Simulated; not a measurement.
# Al₂H₂ (triplet): one geometry, many settings

What do other methods and options give for Al₂H₂ (triplet) at this geometry, and how long do they take?

Computed with an electronic-structure code, Gaussian basis. Level: the settings change from run to run.

14 further runs of the same task are left out: 3 for a known fault of the program, 3 that didn't finish, 8 set aside as unsound or not needed.

## 1. The geometry

The geometry is a PBE0/def2-TZVP stationary point (not a proven minimum).

4 atoms, charge 0, spin multiplicity 3.

Atoms are counted from 1 here; the program's logs count them from 0.

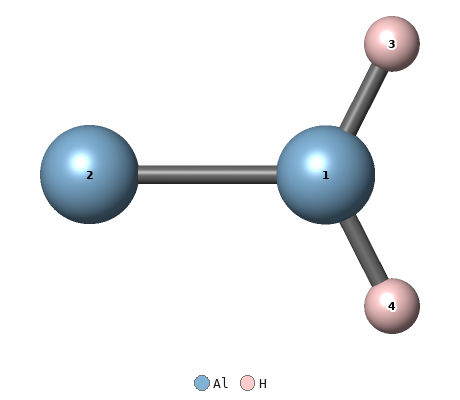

The structure; aluminium light blue, hydrogen pink; atoms are numbered from 1 in the order of the file.

## 2. MP2 on UHF/6-31G

in.yaml

```yaml
crystal:
  periodic: [false, false, false]
  atoms:
    - {symbol: Al, position_ang: [0.000000, 0.000000, -1.200958]}
    - {symbol: Al, position_ang: [0.000000, 0.000000, 1.344142]}
    - {symbol: H, position_ang: [0.000000, 1.418400, -1.916458]}
    - {symbol: H, position_ang: [0.000000, -1.418400, -1.916458]}
basis:
  gaussian: {orbitals: 6-31G, point_charges: [{charge: 0.50, position_ang: [3.073, 0.302, 0.326]}]}
magnetization: {spin_polarized: true, initial_magnetization: 2}
correlation: {method: mp2, electrons: outside_noble_gas}
output: {forces: true}
```

Launch:

```console
> dft run in.yaml --threads 1 --pin off --events-out ev --progress --plain --max-ram 2393MiB
```

Log:

```text
Functional definition: HF
  name "HF"
  cite "Fock, Z. Phys. 61, 126 (1930) doi:10.1007/BF01340294"
  parent pbe
  exchange = exact_x
  correlation = 0
340 factors; integrals over basis functions are off by at most 1.5e-4 eV
mean field evaluation 1: about -13193.2060 eV, gradient 6.2e0 eV
mean field evaluation 2: about -13193.2150 eV, gradient 6.2e0 eV
mean field evaluation 4: about -13194.1502 eV, gradient 1.2e0 eV
mean field evaluation 8: about -13194.2810 eV, gradient 1.5e-1 eV
mean field evaluation 16: about -13194.2039 eV, gradient 6.7e-1 eV
mean field -13194.28289359 eV, -484.8809529332 hartree, gradient 1.8e-6 eV, S^2 2.009570; 4 other end points of the search recorded, 0 dependent functions left out
10 core orbitals not correlated: weight in the atoms' cores, before any rotation towards them, 1.000 or more for the frozen orbitals, at most 0.000 for the correlated occupied ones
reference -13194.28289359 eV, -484.8809529332 hartree; 5, 3 occupied and 15, 17 virtual orbitals, 340 factors
second order -1.43875135 eV of doubles, -0.00000000 eV of singles
the calculation of the forces begins
Total energy: -13195.72164494 eV, -484.9338260702 hartree
Atom 0 at     0.000000     0.000000    -1.200958 Å, force    -0.181328    -0.024370    -0.248773 eV/Å
Atom 1 at     0.000000     0.000000     1.344142 Å, force     0.198282     0.023253     0.344856 eV/Å
Atom 2 at     0.000000     1.418400    -1.916458 Å, force     0.045674     0.265793    -0.089932 eV/Å
Atom 3 at     0.000000    -1.418400    -1.916458 Å, force     0.054536    -0.249071    -0.088821 eV/Å
Dipole moment:    -0.322869    -0.027903     0.201038 e Å
```

It took 0.36 s on 1 thread of Arm Neoverse V2, shared host.

From the report: ⟨S²⟩ of the determinant 2.010 (pure triplet: 2.00).

## 3. MP2 on ROHF/6-31G

in.yaml

```yaml
crystal:
  periodic: [false, false, false]
  atoms:
    - {symbol: Al, position_ang: [0.000000, 0.000000, -1.200958]}
    - {symbol: Al, position_ang: [0.000000, 0.000000, 1.344142]}
    - {symbol: H, position_ang: [0.000000, 1.418400, -1.916458]}
    - {symbol: H, position_ang: [0.000000, -1.418400, -1.916458]}
basis:
  gaussian: {orbitals: 6-31G}
magnetization: {spin_polarized: false, initial_magnetization: 2}
correlation: {method: mp2, electrons: valence}
scf: {lower_state_search: light}
output: {forces: true}
```

Same command.

Log:

```text
Functional definition: HF
  name "HF"
  cite "Fock, Z. Phys. 61, 126 (1930) doi:10.1007/BF01340294"
  parent pbe
  exchange = exact_x
  correlation = 0
340 factors; integrals over basis functions are off by at most 1.5e-4 eV
mean field evaluation 1: about -13193.1253 eV, gradient 6.9e0 eV
mean field evaluation 2: about -13193.1332 eV, gradient 6.9e0 eV
mean field evaluation 4: about -13193.9706 eV, gradient 1.2e0 eV
mean field evaluation 8: about -13194.1037 eV, gradient 1.5e-1 eV
mean field evaluation 16: about -13193.6244 eV, gradient 3.8e-1 eV
mean field evaluation 32: about -13194.1019 eV, gradient 1.7e-1 eV
mean field -13194.10432939 eV, -484.8743908199 hartree, gradient 1.1e-6 eV, S^2 2.000000; 6 other end points of the search recorded, 0 dependent functions left out
mean field evaluation 64: about -13193.8673 eV, gradient 1.1e0 eV
10 core orbitals not correlated: weight in the atoms' cores, before any rotation towards them, 1.000 or more for the frozen orbitals, at most 0.000 for the correlated occupied ones
reference -13194.10432939 eV, -484.8743908199 hartree; 5, 3 occupied and 15, 17 virtual orbitals, 340 factors
second order -1.44865491 eV of doubles, -0.01948876 eV of singles
the calculation of the forces begins
Total energy: -13195.57247305 eV, -484.9283441045 hartree
Atom 0 at     0.000000     0.000000    -1.200958 Å, force    -0.000000     0.000000     0.107902 eV/Å
Atom 1 at     0.000000     0.000000     1.344142 Å, force    -0.000000    -0.000000     0.236303 eV/Å
Atom 2 at     0.000000     1.418400    -1.916458 Å, force    -0.000000     0.281589    -0.172103 eV/Å
Atom 3 at     0.000000    -1.418400    -1.916458 Å, force    -0.000000    -0.281589    -0.172103 eV/Å
Dipole moment:    -0.000000    -0.000000     0.234781 e Å
```

Wall time 0.54 s (1 thread of Arm Neoverse V2, shared host).

## 4. CISD/6-31G

Changes to in.yaml since step 3:

```diff
@@ -10,4 +10,3 @@
 magnetization: {spin_polarized: false, initial_magnetization: 2}
-correlation: {method: mp2, electrons: valence}
-scf: {lower_state_search: light}
-output: {forces: true}
+correlation: {active_space: {ras: {orbitals: [3, 2, 15], electrons: 8, max_holes: 2, max_particles: 2}, fixed_orbitals: true}}
+scf: {lower_state_search: off}
```

Launched as before.

Log:

```text
Functional definition: HF
  name "HF"
  cite "Fock, Z. Phys. 61, 126 (1930) doi:10.1007/BF01340294"
  parent pbe
  exchange = exact_x
  correlation = 0
these checks for a lower state are left out or cut short: stability, starts, cluster_reference, orbital_swaps, neighbouring_geometries, increment
340 factors; integrals over basis functions are off by at most 1.5e-4 eV
mean field evaluation 1: about -13193.1253 eV, gradient 6.9e0 eV
mean field evaluation 2: about -13193.1332 eV, gradient 6.9e0 eV
mean field evaluation 4: about -13193.9706 eV, gradient 1.2e0 eV
mean field evaluation 8: about -13194.1037 eV, gradient 1.5e-1 eV
mean field -13194.10432939 eV, -484.8743908199 hartree, gradient 1.1e-6 eV, S^2 2.000000; 0 other end points of the search recorded, 0 dependent functions left out
reference -13194.10432939 eV, -484.8743908199 hartree; 15, 13 occupied and 15, 17 virtual orbitals, 340 factors
state -13196.16898210 eV, -484.9502654075 hartree
Total energy: -13196.16898210 eV, -484.9502654075 hartree
Checks for a lower state left out: stability, starts, cluster_reference, orbital_swaps, neighbouring_geometries, increment
```

It took 0.54 s on 1 thread of Arm Neoverse V2, shared host.

From the report: 5,142 determinants.

## 5. CCSD/6-31G

in.yaml

```yaml
crystal:
  periodic: [false, false, false]
  atoms:
    - {symbol: Al, position_ang: [0.000000, 0.000000, -1.200958]}
    - {symbol: Al, position_ang: [0.000000, 0.000000, 1.344142]}
    - {symbol: H, position_ang: [0.000000, 1.418400, -1.916458]}
    - {symbol: H, position_ang: [0.000000, -1.418400, -1.916458]}
basis:
  gaussian: {orbitals: 6-31G, point_charges: [{charge: 1.00, position_ang: [3.046, 0.241, -0.253]}]}
magnetization: {spin_polarized: false, initial_magnetization: 2}
hamiltonian: {xc: {name: PBE}}
correlation: {method: ccsd, electrons: outside_noble_gas}
```

The command is unchanged.

Log:

```text
Functional definition: PBE
  name "PBE"
  cite "Perdew, Burke & Ernzerhof, Phys. Rev. Lett. 77, 3865 (1996) doi:10.1103/PhysRevLett.77.3865"
  parent pbe
  parameter kappa = 0.804
  parameter beta = 0.06672455060314922
  exchange = pbe_x(kappa = kappa, mu = beta*pi^2/3)
  correlation = pbe_c(beta = beta)
340 factors; integrals over basis functions are off by at most 1.5e-4 eV
mean field evaluation 1: about -13213.8115 eV, gradient 1.3e1 eV
mean field evaluation 2: about -13213.8040 eV, gradient 1.3e1 eV
mean field evaluation 4: about -13215.4702 eV, gradient 4.2e0 eV
mean field evaluation 8: about -13215.6997 eV, gradient 2.6e-1 eV
mean field evaluation 16: about -13215.7005 eV, gradient 2.9e-5 eV
mean field evaluation 32: about -13201.0032 eV, gradient 1.3e1 eV
mean field -13215.70048604 eV, -485.6680349384 hartree, gradient 2.2e-6 eV, S^2 2.000000; 2 other end points of the search recorded, 0 dependent functions left out
mean field evaluation 64: about -13194.6078 eV, gradient 6.9e-3 eV
10 core orbitals not correlated: weight in the atoms' cores, before any rotation towards them, 1.000 or more for the frozen orbitals, at most 0.000 for the correlated occupied ones
reference -13194.11732553 eV, -484.8748684193 hartree; 5, 3 occupied and 15, 17 virtual orbitals, 340 factors
second order -1.72234816 eV of doubles, -0.23329633 eV of singles
cycle   1  -2.36344672 eV  change   -4.1e-1 eV  update   6.8e-2
cycle   2  -2.56002250 eV  change   -2.0e-1 eV  update   2.7e-2
cycle   3  -2.57838592 eV  change   -1.8e-2 eV  update   8.0e-3
cycle   4  -2.58157661 eV  change   -3.2e-3 eV  update   3.5e-3
cycle   5  -2.58267562 eV  change   -1.1e-3 eV  update   1.3e-3
cycle   6  -2.58252738 eV  change    1.5e-4 eV  update   4.8e-4
cycle   7  -2.58260391 eV  change   -7.7e-5 eV  update   2.0e-4
cycle   8  -2.58269212 eV  change   -8.8e-5 eV  update   8.2e-5
cycle   9  -2.58267650 eV  change    1.6e-5 eV  update   3.1e-5
cycle  10  -2.58267938 eV  change   -2.9e-6 eV  update   1.2e-5
cycle  11  -2.58267744 eV  change    1.9e-6 eV  update   5.6e-6
Total energy: -13196.70000297 eV, -484.9697800647 hartree
```

Wall time 1.4 s (1 thread of Arm Neoverse V2, shared host).

From the report: correlation -2.5827 eV; T1 0.029; largest double amplitude 0.07. The orbitals are Kohn-Sham ones, so correlation energy and T1 don't compare with those on Hartree-Fock orbitals.

## 6. MP2 on UHF/def2-SVP

in.yaml

```yaml
crystal:
  periodic: [false, false, false]
  atoms:
    - {symbol: Al, position_ang: [0.000000, 0.000000, -1.200958]}
    - {symbol: Al, position_ang: [0.000000, 0.000000, 1.344142]}
    - {symbol: H, position_ang: [0.000000, 1.418400, -1.916458]}
    - {symbol: H, position_ang: [0.000000, -1.418400, -1.916458]}
basis:
  gaussian: {orbitals: def2-SVP}
magnetization: {spin_polarized: true, initial_magnetization: 2}
correlation: {method: mp2, electrons: outside_noble_gas}
output: {forces: true}
```

The command is unchanged.

Log:

```text
Functional definition: HF
  name "HF"
  cite "Fock, Z. Phys. 61, 126 (1930) doi:10.1007/BF01340294"
  parent pbe
  exchange = exact_x
  correlation = 0
420 factors; integrals over basis functions are off by at most 1.2e-3 eV
mean field evaluation 1: about -13190.1026 eV, gradient 7.5e0 eV
mean field evaluation 2: about -13190.1058 eV, gradient 7.5e0 eV
mean field evaluation 4: about -13191.2463 eV, gradient 1.1e0 eV
mean field evaluation 8: about -13191.3559 eV, gradient 1.1e-1 eV
mean field evaluation 16: about -13190.8712 eV, gradient 2.8e-1 eV
mean field evaluation 32: about -13191.2990 eV, gradient 1.1e0 eV
mean field -13191.35668392 eV, -484.7734167114 hartree, gradient 1.2e-6 eV, S^2 2.013368; 8 other end points of the search recorded, 0 dependent functions left out
10 core orbitals not correlated: weight in the atoms' cores, before any rotation towards them, 1.000 or more for the frozen orbitals, at most 0.000 for the correlated occupied ones
reference -13191.35668392 eV, -484.7734167114 hartree; 5, 3 occupied and 31, 33 virtual orbitals, 420 factors
second order -2.61496302 eV of doubles, -0.00000000 eV of singles
the calculation of the forces begins
Total energy: -13193.97164694 eV, -484.8695148299 hartree
Atom 0 at     0.000000     0.000000    -1.200958 Å, force     0.000000     0.000000     0.025625 eV/Å
Atom 1 at     0.000000     0.000000     1.344142 Å, force    -0.000000    -0.000000    -0.098863 eV/Å
Atom 2 at     0.000000     1.418400    -1.916458 Å, force    -0.000000    -0.141280     0.036619 eV/Å
Atom 3 at     0.000000    -1.418400    -1.916458 Å, force    -0.000000     0.141280     0.036619 eV/Å
Dipole moment:     0.000000     0.000000     0.234654 e Å
```

Run time: 0.72 s. Hardware: 1 thread of Arm Neoverse V2, shared host.

From the report: ⟨S²⟩ of the determinant 2.013 (pure triplet: 2.00).

(Part 1 of 2 ends here.)
